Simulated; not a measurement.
## CaMn2As2: parallel and opposed starts

Does CaMn2As2 prefer parallel or opposed moments?

Calculated with an electronic-structure code; PBEsol; plane-wave spin-polarised DFT, collinear, default PAW files, self-consistent single point.

**1. Starting point**

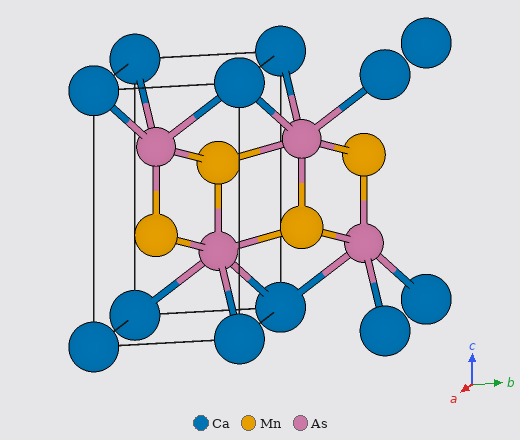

The cell as given, slightly off an axis (calcium blue, manganese orange, arsenic pink). 1×2×1 cells are drawn. Bonds to atoms that aren't drawn are left out. Some periodic images of atoms are drawn too.

**2. Start 1: ferro ++**

The first start has every moment pointing the same way.

input.yaml reads:

```yaml
crystal:
  lattice:
    - [4.0003377127, 0.0, 0.0]
    - [-2.0001688564, 3.4643940829, 0.0]
    - [0.0, 0.0, 6.995535]
  atoms:
    - { symbol: Ca, position: [0.0, 0.0, 0.0] }
    - { symbol: Mn, position: [0.33333333, 0.66666667, 0.615869], spin: 3.5 }
    - { symbol: Mn, position: [0.66666667, 0.33333333, 0.384131], spin: 3.5 }
    - { symbol: As, position: [0.66666667, 0.33333333, 0.729099] }
    - { symbol: As, position: [0.33333333, 0.66666667, 0.270901] }
magnetization:
  spin_polarized: true
kpoints:
  mp_grid: { grid: [10, 10, 6] }
hamiltonian:
  xc: pbesol
scf:
  occupations: { method: fermi_dirac, width: 0.1 }
  lower_state_search: "off"
checkpoint:
  write: ground.run
  compress: false
  write_wavefunctions: false
  write_every: 100000
```

Launch:

```bash
dft run input.yaml --threads 8 --pin off --max-ram 15360MiB --backend cpu --events-out ev --progress --plain --runs-dir out
```

Numbers of over 12 decimals in the logs are rounded to 6 here.

The program printed:

```text
Engine: dft, aarch64-unknown-linux-gnu
Pseudopotentials: kind: paw
Pseudopotential: Ca, paw, valence charge 10, recommended cutoff 420 eV (normal), Ca.paw
Pseudopotential: Mn, paw, valence charge 15, recommended cutoff 420 eV (normal), Mn.paw
Pseudopotential: As, paw, valence charge 15, recommended cutoff 420 eV (normal), As.paw
Functional definition: PBEsol
  exchange = pbesol_x
  correlation = pbesol_c
Crystal: 5 atoms, lattice volume = 96.949 Å³
Basis set: ecut = 420 eV, 1919 PW (Γ)
Bands: 47, of which v1, the nominal top of the filled ones, is band 35 counted from 1 (34 counted from 0)
Symmetry: 12 space group operations
Space group: P-3m1 (ITA 164), of the structure as read, at distance tolerance 4.6e-5 Å
Magnetic group: BNS 164.85 (UNI 1315), of the structure as read, at distance tolerance 4.6e-5 Å
k-points: 72 of 600
Non-local potential: Ca, projectors of the file, l = 0: 3, l = 1: 2, l = 2: 2
Non-local potential: Mn, projectors of the file, l = 0: 3, l = 1: 2, l = 2: 3, l = 3: 1
Non-local potential: As, projectors of the file, l = 0: 2, l = 1: 2, l = 2: 3, l = 3: 1
PAW form: soft (Blöchl's): semilocal exchange-correlation on the pseudo side does not see the compensation charge
PAW frozen core: Ca, regenerated for the run's functional, and the local potential with it (the file was generated under x = pbe(κ = 0.804, μ = 0.219515), c = pbe(β = 0.066725))
PAW frozen core: Mn, regenerated for the run's functional, and the local potential with it (the file was generated under x = pbe(κ = 0.804, μ = 0.219515), c = pbe(β = 0.066725))
PAW frozen core: As, regenerated for the run's functional, and the local potential with it (the file was generated under x = pbe(κ = 0.804, μ = 0.219515), c = pbe(β = 0.066725))
PAW one-centre angular grid: Ca, 110 points (default); XC on 64 Gauss nodes
PAW one-centre angular grid: Mn, 590 points (default); XC on 64 Gauss nodes
PAW one-centre angular grid: As, 590 points (default); XC on 64 Gauss nodes
Initial density: superposition of atomic densities (chi_scale 0.1, normalization cell, long waves kept (reshape's long-wave potential 0.10 eV rms))
Starting moments: Σ|m| = 7 μB on 2 of 5 sites
Initial wavefunctions: pseudopotential atomic-orbital guess
Functional: x = pbesol(κ = 0.804, μ = 0.123457), c = pbesol(β = 0.046)
SCF iter   1: F=—  HF=-19161.234274 eV  |F-HF|=—  |Δ(HF+E_count)|=         —  Δρ=6.19e-2 (↑3.31e-2 ↓6.19e-2)  dr2=9.34e0  dr2_m=3.95e-1  M=5.409 μB ∫|m|=6.151 μB  β_m=0.30  ethr=3.10e-3  ⟨swp⟩=8.9  Hψ=29463  notcnv=0  defer=2
preconditioner: auto → Kerker (q_TF=auto, 2.584 Å⁻¹)  [metal: Δε(μ)=0.002 eV  Ē_g=6.477 eV  σ=0.100 eV  W_gap=0.01  n_scr=34 (ndim 8)  ℏωp=19.2 eV  f_vac=0.000  D(μ)=4.53/eV (n_scr^D=36)]
spin=Collinear: Kerker preconditioning applied to the charge; magnetization (m = ρ↑ − ρ↓) channel mixes plain (no charge-response kernel on spin).
SCF iter   2: F=—  HF=-19160.048604 eV  |F-HF|=—  |Δ(HF+E_count)|=    1.19e0  Δρ=2.96e-2 (↑2.96e-2 ↓2.12e-2)  dr2=2.60e0  dr2_m=2.82e-1  M=5.811 μB ∫|m|=6.432 μB  β_m=0.30  ethr=3.10e-3  ⟨swp⟩=3.4  Hψ=13387  notcnv=0  defer=213
Mixer restart at iter 2: flushing history
spin-set hold released at iteration 2 (the charge has settled, or the pull on large starting moments outlasts its swing): the magnetisation degrees of freedom join the quasi-Newton model from the next iteration; the mixer history was flushed
SCF iter   3: F=—  HF=-19159.767172 eV  |F-HF|=—  |Δ(HF+E_count)|=   2.81e-1  Δρ=2.14e-2 (↑1.77e-2 ↓2.14e-2)  dr2=1.14e0  dr2_m=1.97e-1  M=5.665 μB ∫|m|=6.299 μB  β_m=0.57  ethr=3.10e-3  ⟨swp⟩=2.3  Hψ=8496  notcnv=0  defer=207
SCF iter   4: F=—  HF=-19159.664222 eV  |F-HF|=—  |Δ(HF+E_count)|=   1.03e-1  Δρ=2.84e-2 (↑2.84e-2 ↓8.99e-3)  dr2=1.48e0  dr2_m=1.04e-1  M=5.482 μB ∫|m|=6.055 μB  β_m=0.49  ethr=1.63e-3  ⟨swp⟩=3.2  Hψ=10893  notcnv=0  defer=207
SCF iter   5: F=—  HF=-19159.501982 eV  |F-HF|=—  |Δ(HF+E_count)|=   1.62e-1  Δρ=5.09e-3 (↑5.09e-3 ↓3.05e-3)  dr2=3.76e-2  dr2_m=8.93e-3  M=5.308 μB ∫|m|=5.908 μB  β_m=0.63  ethr=1.63e-3  ⟨swp⟩=2.8  Hψ=10949  notcnv=0  defer=223
SCF iter   6: F=—  HF=-19159.499519 eV  |F-HF|=—  |Δ(HF+E_count)|=   2.46e-3  Δρ=2.23e-3 (↑2.23e-3 ↓1.45e-3)  dr2=9.43e-3  dr2_m=1.71e-3  M=5.244 μB ∫|m|=5.829 μB  β_m=0.73  ethr=5.37e-5  ⟨swp⟩=2.2  Hψ=9030  notcnv=0  defer=221
SCF iter   7: F=—  HF=-19159.499235 eV  |F-HF|=—  |Δ(HF+E_count)|=   2.83e-4  Δρ=1.20e-3 (↑5.13e-4 ↓1.20e-3)  dr2=3.42e-3  dr2_m=2.04e-4  M=5.205 μB ∫|m|=5.784 μB  β_m=0.86  ethr=1.35e-5  ⟨swp⟩=2.2  Hψ=8382  notcnv=0  defer=221
SCF iter   8: F=—  HF=-19159.499167 eV  |F-HF|=—  |Δ(HF+E_count)|=   6.87e-5  Δρ=3.30e-4 (↑3.30e-4 ↓3.24e-4)  dr2=4.81e-4  dr2_m=3.05e-6  M=5.185 μB ∫|m|=5.759 μB  β_m=0.77  ethr=4.89e-6  ⟨swp⟩=2.0  Hψ=8495  notcnv=0  defer=221
SCF iter   9: F=—  HF=-19159.499028 eV  |F-HF|=—  |Δ(HF+E_count)|=   1.39e-4  Δρ=2.30e-4 (↑2.30e-4 ↓1.46e-4)  dr2=1.32e-4  dr2_m=2.75e-6  M=5.182 μB ∫|m|=5.755 μB  β_m=0.89  ethr=6.87e-7  ⟨swp⟩=2.0  Hψ=10317  notcnv=0  defer=221
SCF iter  10: F=—  HF=-19159.499025 eV  |F-HF|=—  |Δ(HF+E_count)|=   2.92e-6  Δρ=3.53e-5 (↑2.34e-5 ↓3.53e-5)  dr2=4.18e-6  dr2_m=1.59e-7  M=5.180 μB ∫|m|=5.754 μB  β_m=0.94  ethr=1.89e-7  ⟨swp⟩=2.0  Hψ=7602  notcnv=0  defer=221
SCF iter  11: F=—  HF=-19159.499025 eV  |F-HF|=—  |Δ(HF+E_count)|=   4.38e-7  Δρ=9.92e-6 (↑9.06e-6 ↓9.92e-6)  dr2=6.37e-7  dr2_m=1.97e-9  M=5.179 μB ∫|m|=5.753 μB  β_m=0.97  ethr=5.97e-9  ⟨swp⟩=2.4  Hψ=9480  notcnv=0  defer=221
SCF iter  12: F=—  HF=-19159.499025 eV  |F-HF|=—  |Δ(HF+E_count)|=   3.58e-8  Δρ=7.59e-6 (↑7.59e-6 ↓5.06e-6)  dr2=2.80e-7  dr2_m=1.77e-9  M=5.179 μB ∫|m|=5.753 μB  β_m=0.90  ethr=9.11e-10  ⟨swp⟩=2.0  Hψ=8163  notcnv=0  defer=221
SCF iter  13: F=-19159.499025 eV  HF=-19159.499025 eV  |F-HF|=2.05e-8  |Δ(HF+E_count)|=   2.75e-8  Δρ=1.74e-6 (↑1.54e-6 ↓1.74e-6)  dr2=2.43e-8  dr2_m=4.47e-11  M=5.179 μB ∫|m|=5.753 μB  ethr=1.43e-10  ⟨swp⟩=1.2  Hψ=13942  notcnv=0
SCF 1 converged in 13 iterations: F = -19159.499025 eV  dr2 = 2.43e-8
  greatest PAW one-centre occupation: 1.001 electrons in one spin orbital (limit 2), on the Mn atom at site 2 (counted from 0), in its partial waves of l = 1
SCF converged after 13 iterations
Magnetization: 5.1791 μB (37.5895 up, 32.4105 down)
Absolute magnetization: 5.7500 μB (∫|ρ↑−ρ↓|, with the PAW one-centre terms)
Spin contamination: 0.1961 ħ² per cell (⟨S²⟩ above its minimum at these occupations)
Per-site moments (μB) at R_I (Å): [(-0.00272457, 1.232376), (2.487166, 0.995460), (2.487166, 0.995460), (-0.084943, 0.995460), (-0.084943, 0.995460)]
Free energy (F): -19159.499025 eV
Harris-Foulkes:  -19159.499025 eV  (|F-HF|=2.05e-8)
Internal energy: -19159.370051 eV  (E = F + TS)
E sigma→0 (E₀):  -19159.434538 eV
Entropy (-TS):   -0.128974 eV (-25.795 meV/atom)
Fermi energy:    11.106470 eV
--- Per-component energies (eV) ---
  E_band       = -1122.818072
  E_kinetic    = 1097.467794
  E_local      = -9463.686819  (includes V_loc(G=0)·N_el)
  E_nonlocal   = -778.799161
  E_hartree    = 4424.708574
  E_xc         = -519.086404
  E_vxc        = -619.314021  (∫ρ·V_xc dr)
  E_paw        = -6969.475058  (= ΣΔE_a)
  E_vpaw       = -207.912531  (= ΣTr[D̂ρ^β])
  E_aug_tail   = -0.000008  (compensation charges beyond the density's cutoff)
  E_ewald      = -6952.889922
  E_core_change = 2.390952  (= ΣΔE_core)
  E_smearing   = -0.128974  (= −TS)
  E_closure    = 0.000000  (closes the sum)
  Σ components = -19159.499025   (vs F -19159.499025, Δ=0.00e0)
```

Elapsed: 10 s, on 8 threads of Arm Neoverse N1, shared host; peak memory 0.8 GiB; 75 s of CPU time.

The column dr2 measures how far the density is from self-consistency, as an energy; F and HF (Harris–Foulkes) agree once it is small.

Site moment by atom:

| atom | site moment (μB) |
| --- | --- |
| Ca1 | 0.00 |
| Mn2 | 2.49 |
| Mn3 | 2.49 |
| As4 | -0.08 |
| As5 | -0.08 |

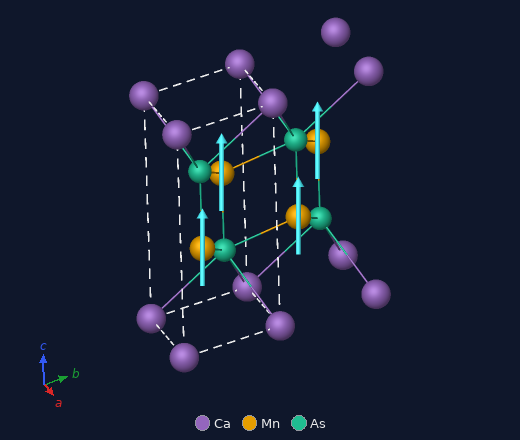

Site moment as arrows, the longest 2.49 μB. Up and down stand for the sign. Arrows give size and sign along the axis of quantisation, drawn up and down the page. Bonds to atoms that aren't drawn are left out. 1×2×1 cells are drawn. Some periodic images of atoms are drawn too.

The run ends ferromagnetic, with moments up to 2.49 μB.

**3. Run 2 (antiferro +−)**

Opposed moments come next; the k mesh has the same density, so that energies compare.

Edit input.yaml of step 2 so:

```diff
@@ -8,3 +8,3 @@
     - { symbol: Mn, position: [0.33333333, 0.66666667, 0.615869], spin: 3.5 }
-    - { symbol: Mn, position: [0.66666667, 0.33333333, 0.384131], spin: 3.5 }
+    - { symbol: Mn, position: [0.66666667, 0.33333333, 0.384131], spin: -3.5 }
     - { symbol: As, position: [0.66666667, 0.33333333, 0.729099] }
```

The program printed:

```text
[...]
Crystal: 5 atoms, lattice volume = 96.949 Å³
Basis set: ecut = 420 eV, 1919 PW (Γ)
Bands: 47, of which v1, the nominal top of the filled ones, is band 35 counted from 1 (34 counted from 0)
Symmetry: 6 space group operations
[...]
k-points: 72 of 600 (time reversal used)
[...]
Starting moments: Σ|m| = 7 μB on 2 of 5 sites
Starting magnetic order: antiferromagnet; an inversion exchanges its spin sublattices: spin-degenerate at every k-point
[...]
SCF iter   1: F=—  HF=-19161.503812 eV  |F-HF|=—  |Δ(HF+E_count)|=         —  Δρ=4.28e-2 (↑4.28e-2 ↓4.28e-2)  dr2=7.75e0  dr2_m=9.46e-2  M=-0.000 μB ∫|m|=6.591 μB  β_m=0.30  ethr=3.10e-3  ⟨swp⟩=8.2  Hψ=29695  notcnv=0  defer=24
[...]
SCF iter  17: F=-19159.866756 eV  HF=-19159.866756 eV  |F-HF|=2.10e-9  |Δ(HF+E_count)|=   3.09e-9  Δρ=5.99e-7 (↑5.99e-7 ↓5.96e-7)  dr2=1.87e-9  dr2_m=3.42e-11  M=-0.000 μB ∫|m|=7.178 μB  ethr=3.65e-11  ⟨swp⟩=1.0  Hψ=16366  notcnv=0
SCF 1 converged in 17 iterations: F = -19159.866756 eV  dr2 = 1.87e-9
[...]
SCF converged after 17 iterations
an eigenvalue changed by more than its tolerance at an iteration that met the thresholds in force, so the SCF went on 1 time: the last check found none over its tolerance
Magnetization: -0.0000 μB (35.0000 up, 35.0000 down)
Absolute magnetization: 7.1822 μB (∫|ρ↑−ρ↓|, with the PAW one-centre terms)
[...]
Per-site moments (μB) at R_I (Å): [(-2.1873233206491847e-9, 1.232376), (3.110199, 0.995460), (-3.110200, 0.995460), (-0.013668, 0.995460), (0.013668, 0.995460)]
Free energy (F): -19159.866756 eV
[...]
Internal energy: -19159.778645 eV  (E = F + TS)
E sigma→0 (E₀):  -19159.822701 eV
Entropy (-TS):   -0.088112 eV (-17.622 meV/atom)
Fermi energy:    11.324364 eV
[...]
```

It took 22 s on 8 threads; peak memory 0.8 GiB.

Site moment by atom:

| atom | site moment (μB) |
| --- | --- |
| Ca1 | 0.00 |
| Mn2 | 3.11 |
| Mn3 | -3.11 |
| As4 | -0.01 |
| As5 | 0.01 |

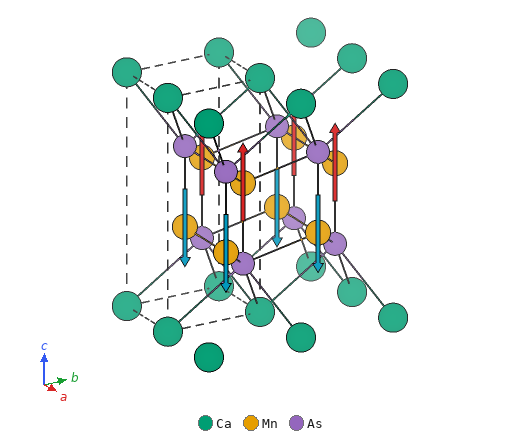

Site moment as arrows, the longest 3.11 μB. Up and down stand for the sign. Arrows give size and sign along the axis of quantisation, drawn up and down the page. The two directions have two colours. Bonds to atoms that aren't drawn are left out. 2×2×1 cells are drawn. Some periodic images of atoms are drawn too.

The run ends antiferromagnetic, with moments up to 3.11 μB, 73.5 meV an atom below the first run in free energy.

**4. Run 3 (antiferro q=(0,1/2,0) +−−+)**

Wavevectors q are in fractions of the reciprocal vectors of the first cell as typed.

The cell is doubled to 10 atoms to hold this order.

input.yaml, the sections that differ from step 3:

```yaml
crystal:
  lattice:
    - [4.0003377127, 0.0, 0.0]
    - [-4.0003377128, 6.9287881658, 0.0]
    - [0.0, 0.0, 6.995535]
  atoms:
    - { symbol: Ca, position: [0.0, 0.0, 0.0] }
    - { symbol: Ca, position: [0.0, 0.5, 0.0] }
    - { symbol: Mn, position: [0.33333333, 0.333333335, 0.615869], spin: 3.5 }
    - { symbol: Mn, position: [0.33333333, 0.833333335, 0.615869], spin: -3.5 }
    - { symbol: Mn, position: [0.66666667, 0.166666665, 0.384131], spin: -3.5 }
    - { symbol: Mn, position: [0.66666667, 0.666666665, 0.384131], spin: 3.5 }
    - { symbol: As, position: [0.66666667, 0.166666665, 0.729099] }
    - { symbol: As, position: [0.66666667, 0.666666665, 0.729099] }
    - { symbol: As, position: [0.33333333, 0.333333335, 0.270901] }
    - { symbol: As, position: [0.33333333, 0.833333335, 0.270901] }
kpoints:
  mp_grid: { grid: [10, 5, 6] }
# magnetization, hamiltonian, scf, checkpoint: as in step 3
```

The program printed:

```text
[...]
Crystal: 10 atoms, lattice volume = 193.899 Å³
Basis set: ecut = 420 eV, 3817 PW (Γ)
Bands: 93, of which v1, the nominal top of the filled ones, is band 70 counted from 1 (69 counted from 0)
Symmetry: 4 space group operations
[...]
k-points: 96 of 300
[...]
Starting moments: Σ|m| = 14 μB on 4 of 10 sites
[...]
Per-site moments (μB) at R_I (Å): [(0.00112649, 1.232376), (-0.00112649, 1.232376), (3.103592, 0.995460), (-3.103592, 0.995460), (-3.103592, 0.995460), (3.103592, 0.995460), (-0.0056072, 0.995460), (0.0056072, 0.995460), (0.0056072, 0.995460), (-0.0056072, 0.995460)]
Free energy (F): -38319.413743 eV
[...]
Internal energy: -38319.214687 eV  (E = F + TS)
E sigma→0 (E₀):  -38319.314215 eV
Entropy (-TS):   -0.199056 eV (-19.906 meV/atom)
Fermi energy:    11.159224 eV
[...]
[key lines of the parts left out:]
SCF converged after 14 iterations
Magnetization: 0.0000 μB (70.0000 up, 70.0000 down)
```

It took 34 s on 8 threads; peak memory 2.3 GiB.

Site moment by atom:

| atom | site moment (μB) |
| --- | --- |
| Ca1 | 0.00 |
| Ca2 | 0.00 |
| Mn3 | 3.10 |
| Mn4 | -3.10 |
| Mn5 | -3.10 |
| Mn6 | 3.10 |
| As7 | -0.01 |
| As8 | 0.01 |
| As9 | 0.01 |
| As10 | -0.01 |

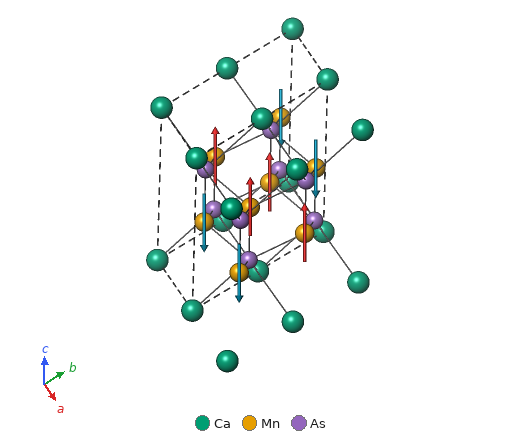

Site moment as arrows, the longest 3.10 μB. Up and down stand for the sign. Arrows give size and sign along the axis of quantisation, drawn up and down the page. The two directions have two colours. Bonds to atoms that aren't drawn are left out. 2×1×1 cells are drawn. Some periodic images of atoms are drawn too.

The run ends antiferromagnetic, with moments up to 3.10 μB, 41.6 meV an atom below the first run in free energy.

**5. Order 4, typed as antiferro q=(0,1/2,1/2) +−+−**

A self-consistent run from these starting moments shows which magnetic state they lead to.

The cell is doubled to 10 atoms to hold this order.

This run holds the same structure in another cell (c 6.996 → 8.059 Å, α 90.0 → 60.2°, β 90.0 → 104.4°).

input.yaml, the sections that differ from step 4:

```yaml
crystal:
  lattice:
    - [4.0003377127, 0.0, 0.0]
    - [-4.0003377128, 6.9287881658, 0.0]
    - [-2.0001688564, 3.4643940829, 6.995535]
  atoms:
    - { symbol: Ca, position: [0.0, 0.0, 0.0] }
    - { symbol: Ca, position: [0.0, 0.5, 0.0] }
    - { symbol: Mn, position: [0.33333333, 0.025398835, 0.615869], spin: 3.5 }
    - { symbol: Mn, position: [0.33333333, 0.525398835, 0.615869], spin: -3.5 }
    - { symbol: Mn, position: [0.66666667, 0.974601165, 0.384131], spin: 3.5 }
    - { symbol: Mn, position: [0.66666667, 0.474601165, 0.384131], spin: -3.5 }
    - { symbol: As, position: [0.66666667, 0.802117165, 0.729099] }
    - { symbol: As, position: [0.66666667, 0.302117165, 0.729099] }
    - { symbol: As, position: [0.33333333, 0.197882835, 0.270901] }
    - { symbol: As, position: [0.33333333, 0.697882835, 0.270901] }
kpoints:
  mp_grid: { grid: [10, 10, 10] }
# magnetization, hamiltonian, scf, checkpoint: as in step 4
```

The program printed:

```text
[...]
Crystal: 10 atoms, lattice volume = 193.899 Å³
Basis set: ecut = 420 eV, 3823 PW (Γ)
Bands: 93, of which v1, the nominal top of the filled ones, is band 70 counted from 1 (69 counted from 0)
Symmetry: 4 space group operations
[...]
k-points: 282 of 1000
[...]
Starting moments: Σ|m| = 14 μB on 4 of 10 sites
[...]
Per-site moments (μB) at R_I (Å): [(-0.018150, 1.232376), (0.018150, 1.232376), (2.869310, 0.995460), (-2.869310, 0.995460), (2.869310, 0.995460), (-2.869310, 0.995460), (-0.034070, 0.995460), (0.034070, 0.995460), (-0.034070, 0.995460), (0.034070, 0.995460)]
Free energy (F): -38319.183732 eV
[...]
Internal energy: -38318.961807 eV  (E = F + TS)
E sigma→0 (E₀):  -38319.072769 eV
Entropy (-TS):   -0.221926 eV (-22.193 meV/atom)
Fermi energy:    11.100482 eV
[...]
[key lines of the parts left out:]
SCF converged after 13 iterations
Magnetization: 0.0000 μB (70.0000 up, 70.0000 down)
```

Wall time 82 s (8 threads); peak memory 5 GiB; 11 min of CPU time.

The run ends antiferromagnetic, with moments up to 2.87 μB, 18.6 meV an atom below the first run in free energy.

[end of part 1 of 2]

[Logs and program files are shortened in this print: banners, set-up blocks, solver, clock and traceback lines can be left out without a mark of their own.]

[Logs are printed without paths, hosts, clocks, repeated set-up lines and the standing remarks that a program may print on its own settings, such as how far it seeks lower states.]

[Hosts, paths, dates, database ids (printed as entryN), source tags and the programs' standing remarks are cut or masked in the printed files.]

[Where a cell is said to come from a database of computed structures, the database is the Materials Project.]
